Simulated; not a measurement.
# Single-point calculation of TiCl2F2

TiCl2F2, SMILES [F][Ti]([F])([Cl])[Cl], computed with RKS RPBE-d3bj/def2-SVPD.

The geometry comes from this level: PBE0-D4/def2-TZVP. Figures and captions count atoms from 1; the log counts them from 0 in places.

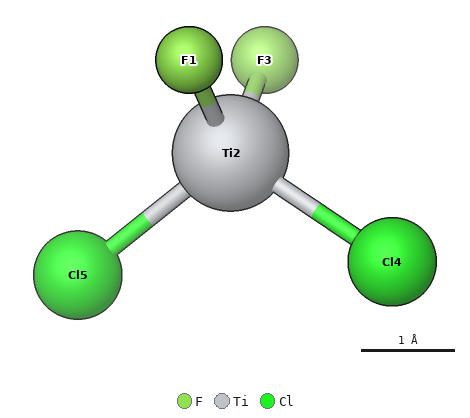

Fig. 1: The structure (ball-and-stick view, seen at a tilt; atoms are numbered from 1 in the order of the input). Sticks mark near contacts.

**Input file**
```yaml
crystal:
  periodic: [false, false, false]
  atoms:
    - {symbol: F, position_ang: [-0.136693, -0.246711, 1.769273]}
    - {symbol: Ti, position_ang: [0.055164, -0.056385, 0.057064]}
    - {symbol: F, position_ang: [1.386132, -1.030021, -0.477026]}
    - {symbol: Cl, position_ang: [-1.758201, -0.694183, -0.949849]}
    - {symbol: Cl, position_ang: [0.453588, 2.027311, -0.399452]}
basis:
  gaussian: {orbitals: def2-SVPD}
hamiltonian: {xc: {name: RPBE}, dispersion: d3bj}
output: {forces: true}
```

Run on 4 threads of AMD EPYC, 23 GiB of memory available, shared host.

Run as:
```bash
dft run in.yaml --threads 4 --pin off --events-out ev --progress --plain --max-ram 10444MiB
```

**Log**
```
Functional definition: RPBE
  name "RPBE"
  cite "Hammer, Hansen & Nørskov, Phys. Rev. B 59, 7413 (1999) doi:10.1103/PhysRevB.59.7413"
  cite "Perdew, Burke & Ernzerhof, Phys. Rev. Lett. 77, 3865 (1996) doi:10.1103/PhysRevLett.77.3865"
  parameter kappa = 0.804
  parameter beta = 0.06672455060314922
  exchange = rpbe_x(kappa = kappa, mu = beta*pi^2/3)
  correlation = pbe_c(beta = beta)
1298 factors; their error is unknown
mean field evaluation 1: about -53578.6755 eV, gradient 5.5e1 eV
mean field evaluation 2: about -53308.9210 eV, gradient 4.4e2 eV
mean field evaluation 4: about -53581.2527 eV, gradient 3.3e1 eV
mean field evaluation 8: about -53583.5939 eV, gradient 2.3e-1 eV
mean field evaluation 16: about -53583.5571 eV, gradient 1.4e-3 eV
mean field -53583.55708992 eV, -1969.1594028152 hartree, gradient 2.9e-5 eV, S^2 0.000000; 0 other end points of the search recorded, 0 dependent functions left out
the calculation of the forces begins
reference -53583.55713939 eV, -1969.1594046332 hartree; 37, 37 occupied and 97, 97 virtual orbitals, 1298 factors
Total energy: -53584.72547994 eV, -1969.2023403563 hartree
Atom 0 at    -0.136693    -0.246711     1.769273 Å, force    -0.104806    -0.094255     0.887096 eV/Å
Atom 1 at     0.055164    -0.056385     0.057064 Å, force    -0.285792     0.292100    -0.295628 eV/Å
Atom 2 at     1.386132    -1.030021    -0.477026 Å, force     0.688590    -0.502373    -0.283261 eV/Å
Atom 3 at    -1.758201    -0.694183    -0.949849 Å, force    -0.364002    -0.112327    -0.207601 eV/Å
Atom 4 at     0.453588     2.027311    -0.399452 Å, force     0.066010     0.416854    -0.100606 eV/Å
Dipole moment:    -0.017178     0.017541    -0.017761 e Å
```

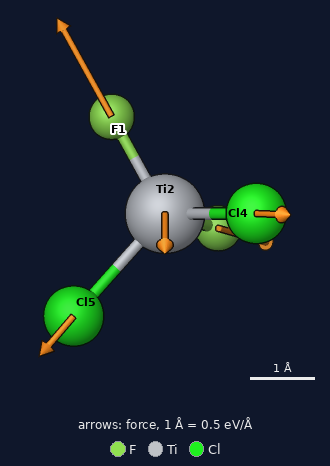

Fig. 2: Forces on the atoms as orange arrows (ball-and-stick view, seen at a tilt; atoms are numbered from 1 in the order of the input). The largest act on F1, F3 (0.90 eV/Å); Ti2 (0.50 eV/Å); Cl4, Cl5 (0.43 eV/Å). The geometry is not a stationary point of this energy.

**Summary**

```tsv
quantity	value
outcome	converged
total energy	−53584.7255 eV
mean-field energy	−53583.5571 eV
dispersion energy	−1.1683 eV
SCF solution under orbital rotations	stable
largest force (length of the vector)	0.898 eV/Å
dipole moment	0.15 D
wall time	1.5 s (CPU time 5.1 s)
peak memory	0.22 GiB
```
